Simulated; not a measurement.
# V_Al-O_N in AlN (P6_3mc), charge −1

Aim: the structure, spin and electronic states of V_Al-O_N in AlN (P6_3mc) with charge −1. The model is a cell of 72 host atoms with 1 site emptied and 1 O put on a site of the host.

Main program and level: unnamed code; plane-wave PAW DFT, PBE; relaxation and single points of a defect supercell at fixed charge in a uniform background.

### 1. Set-up

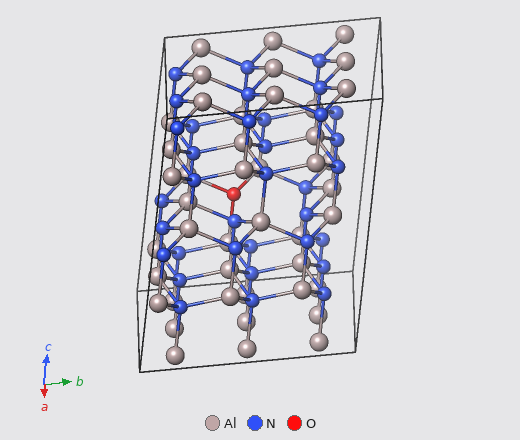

Start, viewed slightly off an axis; aluminium light grey, nitrogen blue, oxygen red. Some periodic images of atoms are drawn too.

The cell holds 71 atoms: 35 Al, 35 N and 1 O. Its edges and angles: a = 9.391 Å, b = 9.391 Å, c = 10.036 Å, α = 90.0°, β = 90.0°, γ = 120.0°. It derives from AlN (space group P6_3mc). Nearest the centre at fractional (0.444, 0.556, 0.498): N43 at 1.90 Å, O12 at 1.90 Å, N35 at 1.90 Å, N38 at 1.92 Å, Al40 at 3.09 Å, Al9 at 3.09 Å, Al33 at 3.09 Å, Al44 at 3.09 Å. The cell carries charge −1.

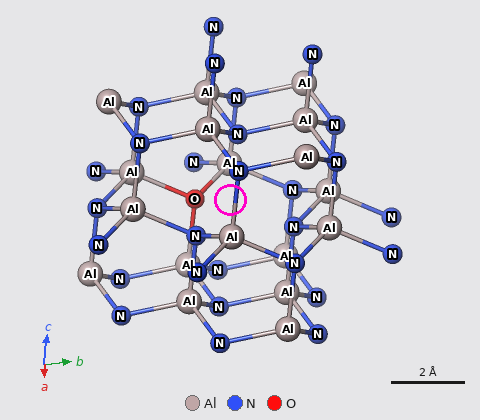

The atoms within 5 Å of the centre. A ring marks the centre wherever it is empty.

Coordinates:

```xyz
71
Lattice="9.3907 0.0000 0.0000 -4.6953 8.1326 0.0000 0.0000 0.0000 10.0360" Properties=species:S:1:pos:R:3 pbc="T T T"
Al    1.5651    0.9036    2.4951
Al    0.0000    1.8072    5.0040
N     0.0000    1.8072    1.9007
N     1.5651    0.9036    4.4097
Al    1.5651    0.9036    7.5130
Al    0.0000    1.8072   10.0220
N     0.0000    1.8072    6.9187
N     1.5651    0.9036    9.4277
Al    0.0000    3.6145    2.4951
Al   -1.5651    4.5181    5.0040
N    -1.5651    4.5181    1.9007
O     0.0000    3.6145    4.4097
Al    0.0000    3.6145    7.5130
Al   -1.5651    4.5181   10.0220
N    -1.5651    4.5181    6.9187
N     0.0000    3.6145    9.4277
Al   -1.5651    6.3253    2.4951
Al   -3.1302    7.2289    5.0040
N    -3.1302    7.2289    1.9007
N    -1.5651    6.3253    4.4097
Al   -1.5651    6.3253    7.5130
Al   -3.1302    7.2289   10.0220
N    -3.1302    7.2289    6.9187
N    -1.5651    6.3253    9.4277
Al    4.6953    0.9036    2.4951
Al    3.1302    1.8072    5.0040
N     3.1302    1.8072    1.9007
N     4.6953    0.9036    4.4097
Al    4.6953    0.9036    7.5130
Al    3.1302    1.8072   10.0220
N     3.1302    1.8072    6.9187
N     4.6953    0.9036    9.4277
Al    3.1302    3.6145    2.4951
N     1.5651    4.5181    1.9007
N     3.1302    3.6145    4.4097
Al    3.1302    3.6145    7.5130
Al    1.5651    4.5181   10.0220
N     1.5651    4.5181    6.9187
N     3.1302    3.6145    9.4277
Al    1.5651    6.3253    2.4951
Al    0.0000    7.2289    5.0040
N     0.0000    7.2289    1.9007
N     1.5651    6.3253    4.4097
Al    1.5651    6.3253    7.5130
Al    0.0000    7.2289   10.0220
N     0.0000    7.2289    6.9187
N     1.5651    6.3253    9.4277
Al    7.8256    0.9036    2.4951
Al    6.2605    1.8072    5.0040
N     6.2605    1.8072    1.9007
N     7.8256    0.9036    4.4097
Al    7.8256    0.9036    7.5130
Al    6.2605    1.8072   10.0220
N     6.2605    1.8072    6.9187
N     7.8256    0.9036    9.4277
Al    6.2605    3.6145    2.4951
Al    4.6953    4.5181    5.0040
N     4.6953    4.5181    1.9007
N     6.2605    3.6145    4.4097
Al    6.2605    3.6145    7.5130
Al    4.6953    4.5181   10.0220
N     4.6953    4.5181    6.9187
N     6.2605    3.6145    9.4277
Al    4.6953    6.3253    2.4951
Al    3.1302    7.2289    5.0040
N     3.1302    7.2289    1.9007
N     4.6953    6.3253    4.4097
Al    4.6953    6.3253    7.5130
Al    3.1302    7.2289   10.0220
N     3.1302    7.2289    6.9187
N     4.6953    6.3253    9.4277
```

Known beforehand: the electronic dielectric constant, (4.48, 4.48, 4.70), and the static one, (8.29, 8.29, 9.84), from a response run on this crystal (DFPT, PBE) at that run's own cell.

The cell's shortest repeat is 9.4 Å.

Spin is on, and the cell's moment is fixed at 1 μB.

### 2. Relaxing the atoms, PBE

Random displacements of about 0.05 Å break the site symmetry at the start, so that the relaxation can reach a distorted minimum if there is one. Forces are taken at the zone centre alone. The cell holds 1 electron more than the neutral one, with a uniform background that keeps it neutral on the whole. The electron count is odd, so at least one spin is unpaired; this run locks the moment at 1 μB.

qm1_M1.relax_smeared/input.yaml

```yaml
crystal:
  lattice:
    - [3.13022621, 0.0, 0.0]
    - [-1.56511311, 2.71085542, 0.0]
    - [0.0, 0.0, 5.01798041]
  atoms:
    - { symbol: Al, position: [0.66666667, 0.33333333, 0.49722245] }
    - { symbol: Al, position: [0.33333333, 0.66666667, 0.99722245] }
    - { symbol: "N", position: [0.33333333, 0.66666667, 0.37877755] }
    - { symbol: "N", position: [0.66666667, 0.33333333, 0.87877755] }
  supercell: [3, 3, 2]
  defects: [{ vacancy: 33 }, { substitution: { at: 11, symbol: O } }]
total_charge: -1
basis:
  ecutwfc: 420
  xc_grid: 2
hamiltonian:
  xc: pbe
kpoints:
  mp_grid: { grid: [1, 1, 1] }
magnetization:
  spin_polarized: true
  initial_magnetization: 1
  spin_locking: { lock_magnetization: hard }
scf:
  occupations: { method: fermi_dirac, width: 0.01 }
  max_iter: 100
output:
  forces: true
  charged_corrections:
    epsilon: [4.48, 4.48, 4.7]
    static_epsilon: [8.29, 8.29, 9.84]
    defect_position: [0.444444, 0.555556, 0.4985]
relax:
  f_tol: 0.01
  max_steps: 80
  random_displacement: { amplitude: 0.05, seed: 7 }
checkpoint:
  write: "../qm1_M1.relax_smeared.run"
  compress: false
  write_wavefunctions: true
  write_every: 100000
```

Launch:

```
$ dft run input.yaml --threads 4 --pin off --max-ram 7536MiB --backend cpu --events-out ev --progress --plain --runs-dir out
```

Numbers of over 12 decimals in the logs are rounded to 6 here.

Log:

```text
[... repeated set-up lines and file paths are left out, and long positions are rounded to six places ...]
Engine: dft, x86_64-unknown-linux-gnu
Pseudopotentials: kind: paw
Pseudopotential: Al, paw, valence charge 3, recommended cutoff 420 eV (normal), Al.paw
Pseudopotential: N, paw, valence charge 5, recommended cutoff 420 eV (normal), N.paw
Pseudopotential: O, paw, valence charge 6, recommended cutoff 420 eV (normal), O.paw
Functional definition: PBE
  parameter kappa = 0.804
  parameter beta = 0.066725
  exchange = pbe_x(kappa = kappa, mu = beta*pi^2/3)
  correlation = pbe_c(beta = beta)
Crystal: 71 atoms, lattice volume = 766.450 Å³
Basis set: ecut = 420 eV, 14913 PW (Γ), exchange–correlation on 128×128×144 points (8 copies of the dense FFT grid, shifted against one another)
Bands: 215, of which v1, the nominal top of the filled ones, is band 144 counted from 1 (143 counted from 0)
Symmetry: 1 space group operations
k-points: 1
Non-local potential: Al, projectors of the file, l = 0: 2, l = 1: 2, l = 2: 1
Non-local potential: N, projectors of the file, l = 0: 2, l = 1: 2, l = 2: 1
Non-local potential: O, projectors of the file, l = 0: 2, l = 1: 2, l = 2: 1
PAW form: soft (Blöchl's): semilocal exchange-correlation on the pseudo side does not see the compensation charge
PAW one-centre angular grid: Al, 110 points (default); XC on 64 Gauss nodes
PAW one-centre angular grid: N, 110 points (default); XC on 64 Gauss nodes
PAW one-centre angular grid: O, 110 points (default); XC on 64 Gauss nodes
Initial density: superposition of atomic densities (chi_scale 0.1, normalization cell, long waves kept (reshape's long-wave potential 0.32 eV rms))
Starting moments: Σ|m| = 1 μB on 71 of 71 sites
Initial wavefunctions: pseudopotential atomic-orbital guess
Functional: x = pbe(κ = 0.804, μ = 0.219515), c = pbe(β = 0.066725)
SCF iter   1: F=—  HF=-32948.846318 eV  |F-HF|=—  |Δ(HF+E_count)|=         —  Δρ=7.10e-2 (↑6.69e-2 ↓7.10e-2)  dr2=1.85e2  dr2_m=6.82e-1  M=1.000 μB ∫|m|=1.022 μB  β_m=0.30  ethr=3.10e-3  ⟨swp⟩=6.0  Hψ=1902  notcnv=0  defer=39
preconditioner: auto → Resta (q_TF=auto, 2.316 Å⁻¹)  ε∞=3.7  [insulator: Δε(μ)=0.494 eV  Ē_g=13.885 eV  σ=0.010 eV  W_gap=1.00  n_scr=156 (ndim 8)  ℏωp=22.7 eV  f_vac=0.000  D(μ)=0.00/eV (n_scr^D=0)  ε∞_Penn≈3.7]
spin=Collinear: Resta preconditioning applied to the charge; magnetization (m = ρ↑ − ρ↓) channel mixes plain (no charge-response kernel on spin).
SCF iter   2: F=—  HF=-32909.662804 eV  |F-HF|=—  |Δ(HF+E_count)|=    3.92e1  Δρ=3.45e-2 (↑3.22e-2 ↓3.45e-2)  dr2=4.08e1  dr2_m=3.14e-1  M=1.000 μB ∫|m|=1.042 μB  β_m=0.40  ethr=3.10e-3  ⟨swp⟩=3.0  Hψ=804  notcnv=0  defer=130
SCF iter   3: F=—  HF=-32900.159434 eV  |F-HF|=—  |Δ(HF+E_count)|=    9.50e0  Δρ=2.19e-2 (↑1.69e-2 ↓2.19e-2)  dr2=9.38e0  dr2_m=3.12e-1  M=1.000 μB ∫|m|=1.079 μB  β_m=0.43  ethr=3.10e-3  ⟨swp⟩=2.0  Hψ=796  notcnv=0  defer=130
SCF iter   4: F=—  HF=-32899.469652 eV  |F-HF|=—  |Δ(HF+E_count)|=   6.90e-1  Δρ=1.42e-2 (↑1.02e-2 ↓1.42e-2)  dr2=3.79e0  dr2_m=1.24e-1  M=1.000 μB ∫|m|=1.086 μB  β_m=0.46  ethr=3.10e-3  ⟨swp⟩=2.5  Hψ=631  notcnv=0  defer=130
SCF iter   5: F=—  HF=-32899.182486 eV  |F-HF|=—  |Δ(HF+E_count)|=   2.87e-1  Δρ=1.10e-2 (↑4.94e-3 ↓1.10e-2)  dr2=2.01e0  dr2_m=1.42e-1  M=1.000 μB ∫|m|=1.114 μB  β_m=0.45  ethr=1.32e-3  ⟨swp⟩=3.0  Hψ=636  notcnv=0  defer=130
SCF iter   6: F=—  HF=-32899.257790 eV  |F-HF|=—  |Δ(HF+E_count)|=   7.53e-2  Δρ=1.28e-2 (↑3.00e-3 ↓1.28e-2)  dr2=2.72e0  dr2_m=2.24e-1  M=1.000 μB ∫|m|=1.130 μB  β_m=0.34  ethr=7.00e-4  ⟨swp⟩=2.0  Hψ=632  notcnv=0  defer=130
SCF iter   7: F=—  HF=-32899.107865 eV  |F-HF|=—  |Δ(HF+E_count)|=   1.50e-1  Δρ=9.22e-3 (↑1.49e-3 ↓9.22e-3)  dr2=1.30e0  dr2_m=1.35e-1  M=1.000 μB ∫|m|=1.117 μB  β_m=0.67  ethr=7.00e-4  ⟨swp⟩=2.0  Hψ=401  notcnv=0  defer=130
SCF iter   8: F=—  HF=-32899.125505 eV  |F-HF|=—  |Δ(HF+E_count)|=   1.76e-2  Δρ=8.78e-3 (↑6.17e-4 ↓8.78e-3)  dr2=1.03e0  dr2_m=1.41e-1  M=1.000 μB ∫|m|=1.146 μB  β_m=0.53  ethr=4.52e-4  ⟨swp⟩=2.0  Hψ=413  notcnv=0  defer=130
SCF iter   9: F=—  HF=-32899.125713 eV  |F-HF|=—  |Δ(HF+E_count)|=   2.08e-4  Δρ=8.30e-3 (↑3.07e-4 ↓8.30e-3)  dr2=9.50e-1  dr2_m=1.22e-1  M=1.000 μB ∫|m|=1.143 μB  β_m=0.77  ethr=3.58e-4  ⟨swp⟩=1.0  Hψ=300  notcnv=0  defer=130
SCF iter  10: F=—  HF=-32899.098724 eV  |F-HF|=—  |Δ(HF+E_count)|=   2.70e-2  Δρ=4.86e-3 (↑2.84e-4 ↓4.86e-3)  dr2=3.37e-1  dr2_m=4.10e-2  M=1.000 μB ∫|m|=1.117 μB  β_m=0.88  ethr=3.31e-4  ⟨swp⟩=1.5  Hψ=301  notcnv=0  defer=130
SCF iter  11: F=—  HF=-32899.105147 eV  |F-HF|=—  |Δ(HF+E_count)|=   6.42e-3  Δρ=8.14e-3 (↑3.30e-4 ↓8.14e-3)  dr2=9.20e-1  dr2_m=1.17e-1  M=1.000 μB ∫|m|=1.121 μB  β_m=0.66  ethr=1.18e-4  ⟨swp⟩=1.5  Hψ=411  notcnv=0  defer=130  recentre
SCF iter  12: F=—  HF=-32899.090077 eV  |F-HF|=—  |Δ(HF+E_count)|=   1.51e-2  Δρ=6.02e-4 (↑9.79e-5 ↓6.02e-4)  dr2=4.58e-3  dr2_m=6.65e-4  M=1.000 μB ∫|m|=1.101 μB  β_m=0.61  ethr=1.18e-4  ⟨swp⟩=1.5  Hψ=399  notcnv=0  defer=130
SCF iter  13: F=—  HF=-32899.090032 eV  |F-HF|=—  |Δ(HF+E_count)|=   4.48e-5  Δρ=6.83e-4 (↑2.27e-5 ↓6.83e-4)  dr2=6.37e-3  dr2_m=8.40e-4  M=1.000 μB ∫|m|=1.101 μB  β_m=0.61  ethr=1.60e-6  ⟨swp⟩=2.0  Hψ=466  notcnv=0  defer=130
SCF iter  14: F=—  HF=-32899.090005 eV  |F-HF|=—  |Δ(HF+E_count)|=   2.72e-5  Δρ=6.31e-4 (↑1.82e-5 ↓6.31e-4)  dr2=5.43e-3  dr2_m=7.02e-4  M=1.000 μB ∫|m|=1.100 μB  β_m=0.80  ethr=1.60e-6  ⟨swp⟩=1.5  Hψ=308  notcnv=0  defer=130
SCF iter  15: F=—  HF=-32899.089962 eV  |F-HF|=—  |Δ(HF+E_count)|=   4.25e-5  Δρ=4.08e-4 (↑1.24e-5 ↓4.08e-4)  dr2=2.32e-3  dr2_m=2.91e-4  M=1.000 μB ∫|m|=1.100 μB  β_m=0.56  ethr=1.60e-6  ⟨swp⟩=1.0  Hψ=300  notcnv=0  defer=130
SCF iter  16: F=—  HF=-32899.090720 eV  |F-HF|=—  |Δ(HF+E_count)|=   7.58e-4  Δρ=1.69e-4 (↑5.19e-6 ↓1.69e-4)  dr2=4.10e-4  dr2_m=4.92e-5  M=1.000 μB ∫|m|=1.101 μB  β_m=0.43  ethr=8.09e-7  ⟨swp⟩=1.0  Hψ=300  notcnv=0  defer=130
SCF iter  17: F=—  HF=-32899.090718 eV  |F-HF|=—  |Δ(HF+E_count)|=   2.15e-6  Δρ=1.27e-4 (↑2.28e-6 ↓1.27e-4)  dr2=2.27e-4  dr2_m=2.80e-5  M=1.000 μB ∫|m|=1.101 μB  β_m=0.71  ethr=1.43e-7  ⟨swp⟩=1.0  Hψ=300  notcnv=0  defer=130
SCF iter  18: F=—  HF=-32899.090715 eV  |F-HF|=—  |Δ(HF+E_count)|=   2.60e-6  Δρ=1.84e-5 (↑1.75e-6 ↓1.84e-5)  dr2=4.98e-6  dr2_m=5.62e-7  M=1.000 μB ∫|m|=1.100 μB  β_m=0.66  ethr=7.90e-8  ⟨swp⟩=1.0  Hψ=300  notcnv=0  defer=130
SCF iter  19: F=—  HF=-32899.090715 eV  |F-HF|=—  |Δ(HF+E_count)|=   4.29e-8  Δρ=6.46e-6 (↑6.27e-7 ↓6.46e-6)  dr2=5.07e-7  dr2_m=7.76e-8  M=1.000 μB ∫|m|=1.100 μB  β_m=0.61  ethr=8.71e-10  ⟨swp⟩=3.0  Hψ=714  notcnv=0
[...]
relax step   4: F+E_penalty+E_count = -32901.87049868 eV  Δ(F+E_penalty+E_count) = -3.387e-2 eV  max|allowed force component| = 4.000e-1 eV/Å  Δτ_max = 0.0919 Å  (7 SCF iters, dr2 threshold 5.25e-5 eV, accepted)
relax step   5: F+E_penalty+E_count = -32901.89110117 eV  Δ(F+E_penalty+E_count) = -2.060e-2 eV  max|allowed force component| = 1.537e-1 eV/Å  Δτ_max = 0.0829 Å  (8 SCF iters, dr2 threshold 2.24e-5 eV, accepted)
relax step   6: F+E_penalty+E_count = -32901.89225145 eV  Δ(F+E_penalty+E_count) = -1.150e-3 eV  max|allowed force component| = 1.966e-1 eV/Å  Δτ_max = 0.0182 Å  (6 SCF iters, dr2 threshold 3.49e-6 eV, accepted)
relax step   7: F+E_penalty+E_count = -32901.89473722 eV  Δ(F+E_penalty+E_count) = -2.486e-3 eV  max|allowed force component| = 1.884e-2 eV/Å  Δτ_max = 0.0073 Å  (6 SCF iters, dr2 threshold 5.71e-6 eV, accepted)
relax step   8: F+E_penalty+E_count = -32901.89479071 eV  Δ(F+E_penalty+E_count) = -5.349e-5 eV  max|allowed force component| = 1.233e-2 eV/Å  Δτ_max = 0.0011 Å  (6 SCF iters, accepted)
SCF iter   1: F=—  HF=-32901.894038 eV  |F-HF|=—  |Δ(HF+E_count)|=         —  Δρ=8.97e-5 (↑1.61e-5 ↓8.97e-5)  dr2=1.18e-4  dr2_m=1.32e-5  M=1.000 μB ∫|m|=1.112 μB  β_m=0.30  ethr=4.59e-7  ⟨swp⟩=4.0  Hψ=707  notcnv=0  defer=134
SCF iter   2: F=—  HF=-32901.894035 eV  |F-HF|=—  |Δ(HF+E_count)|=   3.27e-6  Δρ=6.19e-5 (↑1.95e-5 ↓6.19e-5)  dr2=7.45e-5  dr2_m=4.14e-6  M=1.000 μB ∫|m|=1.112 μB  β_m=0.24  ethr=4.11e-8  ⟨swp⟩=2.0  Hψ=607  notcnv=0  defer=134
SCF iter   3: F=—  HF=-32901.894805 eV  |F-HF|=—  |Δ(HF+E_count)|=   7.70e-4  Δρ=1.54e-5 (↑1.10e-5 ↓1.54e-5)  dr2=4.43e-6  dr2_m=4.58e-7  M=1.000 μB ∫|m|=1.112 μB  β_m=0.53  ethr=2.60e-8  ⟨swp⟩=2.0  Hψ=302  notcnv=0  defer=134
SCF iter   4: F=—  HF=-32901.894804 eV  |F-HF|=—  |Δ(HF+E_count)|=   9.85e-7  Δρ=4.39e-6 (↑2.14e-6 ↓4.39e-6)  dr2=2.86e-7  dr2_m=4.31e-8  M=1.000 μB ∫|m|=1.112 μB  β_m=0.56  ethr=1.54e-9  ⟨swp⟩=2.0  Hψ=583  notcnv=0  defer=134
iter 5 did not close the SCF: its close was put off for a magnetic moment that had not settled (scf_convergence_deferred on its scf_iter line)
SCF iter   5: F=-32901.894804 eV  HF=-32901.894804 eV  |F-HF|=5.46e-8  |Δ(HF+E_count)|=   3.41e-9  Δρ=2.35e-6 (↑8.95e-7 ↓2.35e-6)  dr2=8.90e-8  dr2_m=1.18e-8  M=1.000 μB ∫|m|=1.112 μB  β_m=0.68  ethr=3.48e-11  ⟨swp⟩=3.0  Hψ=1012  notcnv=0
SCF iter   6: F=-32901.894804 eV  HF=-32901.894804 eV  |F-HF|=8.00e-10  |Δ(HF+E_count)|=  4.00e-10  Δρ=2.85e-7 (↑2.69e-7 ↓2.85e-7)  dr2=2.52e-9  dr2_m=7.61e-11  M=1.000 μB ∫|m|=1.112 μB  ethr=3.10e-11  ⟨swp⟩=1.5  Hψ=932  notcnv=0
SCF 9 converged in 6 iterations: F = -32901.894804 eV  dr2 = 2.52e-9
relax step   9: F+E_penalty+E_count = -32901.89480392 eV  Δ(F+E_penalty+E_count) = -1.321e-5 eV  max|allowed force component| = 2.293e-3 eV/Å  Δτ_max = 0.0009 Å  (6 SCF iters, accepted)
NSCF: frozen V_eff on 1 k-points
the band table was solved once a step of the walk had ended and its energy, with any forces and stress, was formed, with the checks that follow a solve (2247 applications of the Hamiltonian). They found nothing against the state; [...]
SCF converged after 6 iterations
Stability checked in part: among states of this total moment the steps that led to this state did not find it unstable. No probe was made; neither looks for a lower state of another moment (fixed_total_moment; see scf.lower_state_search)
Magnetization: 1.0000 μB (144.0000 up, 143.0000 down)
Absolute magnetization: 1.1152 μB (∫|ρ↑−ρ↓|, with the PAW one-centre terms)
Spin contamination: 0.0052 ħ² per cell (⟨S²⟩ above its minimum at these occupations)
Per-site moments (μB) at R_I (Å): [(4.1825884608873674e-5, 0.778895), (0.000357905, 0.756111), (0.000173976, 0.781925), [... 68 left out ...]
Free energy (F): -32901.894804 eV
Harris-Foulkes:  -32901.894804 eV  (|F-HF|=8.00e-10)
Internal energy: -32901.894800 eV  (E = F + TS)
E sigma→0 (E₀):  -32901.894802 eV
Entropy (-TS):   -0.000004 eV (-0.000 meV/atom)
Fermi energy:    7.769026 (↑ 9.146755, ↓ 7.769026) eV
--- Per-component energies (eV) ---
  E_band       = 430.196837
  E_kinetic    = 5756.138015
  E_local      = -8541.099014  (includes V_loc(G=0)·N_el)
  E_nonlocal   = 1982.610452
  E_hartree    = 2977.733824
  E_xc         = -3639.211242
  E_vxc        = -3874.141617  (∫ρ·V_xc dr)
  E_paw        = -20987.483066  (= ΣΔE_a)
  E_vpaw       = -848.784679  (= ΣTr[D̂ρ^β])
  E_aug_tail   = 0.005951  (compensation charges beyond the density's cutoff)
  E_ewald      = -10450.589721
  E_smearing   = -0.000004  (= −TS)
  E_closure    = 0.000000  (closes the sum)
  E_deformation_potential = -16.511675  (in the stress; not in F)
  Σ components = -32901.894804   (vs F -32901.894804, Δ=0.00e0)
--- Forces (eV/Å), atoms counted from 1 ---
  atom   1  Al    -0.00056676     0.00009219     0.00015174
  atom   2  Al    -0.00023532     0.00137001    -0.00023784
  [... 6 atoms left out ...]
  atom   9  Al     0.00013125    -0.00011487     0.00029598
  [... 2 atoms left out ...]
  atom  12  O     -0.00039931    -0.00014841     0.00229419
  atom  13  Al     0.00089158     0.00048508     0.00044626
  [... 19 atoms left out ...]
  atom  33  Al     0.00018258    -0.00007973     0.00028015
  [... 1 atom left out ...]
  atom  35  N      0.00048868    -0.00008582    -0.00043259
  atom  36  Al    -0.00057340    -0.00005566    -0.00021446
  [... 1 atom left out ...]
  atom  38  N      0.00007214    -0.00082373    -0.00105146
  [... 1 atom left out ...]
  atom  40  Al     0.00013271    -0.00001062     0.00085331
  [... 2 atoms left out ...]
  atom  43  N     -0.00086466     0.00063117     0.00024565
  atom  44  Al    -0.00032353     0.00004648    -0.00012896
  [... 27 atoms left out ...]
  max |Σ_I F_I| component: 9.84e-5 eV/Å
--- Charged-cell corrections in eV (Makov–Payne, q = -1.000 e, ε = [8.290, 8.290, 9.840]) ---
  F (periodic)     = -32901.894804  (uncorrected; the corrections below are reported, never added to it)
  E_corr1          = +0.256151  (monopole, q²α_M/2ε̄L, of the cell on which ε is isotropic)
  F Makov-Payne    = -32901.638653  (F + E_corr1; no measured alignment; for a localised charge, not one spread in a band: unchecked)
  no potential alignment in this run, which stands beside a crystal: run the host's input off dft write-host-input, and read the two finished runs by dft place-levels (neither reads a slab, a wire or a sheet, whose cell leaves a vacuum)
--- Band table (eV) ---
  k-point 0 ↑: bands = ["-11.2725", "-8.3154", "-7.4993", "-7.4687", [... 207 left out ...] "17.0845", "17.1065", "17.2961", "17.5799"]
  k-point 0 ↓: bands = ["-11.2702", "-8.3037", "-7.4974", "-7.4396", [... 207 left out ...] "17.0995", "17.1172", "17.2998", "17.5868"]
--- Relaxed structure (9 steps of the walk, 9 accepted, 0 SCFs on fresh bases) ---
  F+E_penalty+E_count = -32901.89480392 eV   max|allowed force component| = 2.293e-3 eV/Å
  atoms:
    - { symbol: Al, position: [0.222981, 0.110711, 0.248083] }
    - { symbol: Al, position: [0.110440, 0.221873, 0.497798] }
    [... 6 atoms left out ...]
    - { symbol: Al, position: [0.222843, 0.444282, 0.244447] }
    [... 2 atoms left out ...]
    - { symbol: O, position: [0.191037, 0.428372, 0.427740] }
    - { symbol: Al, position: [0.225532, 0.445625, 0.751448] }
    [... 19 atoms left out ...]
    - { symbol: Al, position: [0.555387, 0.444707, 0.246133] }
    [... 1 atom left out ...]
    - { symbol: N, position: [0.568018, 0.431543, 0.430606] }
    - { symbol: Al, position: [0.554877, 0.445707, 0.749348] }
    [... 1 atom left out ...]
    - { symbol: N, position: [0.444325, 0.555026, 0.722806] }
    [... 1 atom left out ...]
    - { symbol: Al, position: [0.555392, 0.776407, 0.246121] }
    [... 2 atoms left out ...]
    - { symbol: N, position: [0.568036, 0.802213, 0.430600] }
    - { symbol: Al, position: [0.554879, 0.774891, 0.749348] }
    [... 27 atoms left out ...]
```

It took 28 s on 4 threads of AMD EPYC 9R45, shared host; peak memory 1.3 GiB.

[end of part 1 of 2]

[Logs are printed without paths, hosts, clocks, repeated set-up lines and the standing remarks that a program may print on its own settings, such as how far it seeks lower states.]

[Hosts, paths, dates, database ids (printed as entryN), source tags and the programs' standing remarks are cut or masked in the printed files.]

[A defect's name tells the site on which it was built; relaxed atoms can leave that site.]

[For some hosts the program warned that the k-mesh of the response run may be too coarse for force constants and the static dielectric constant; such warnings are not shown here.]
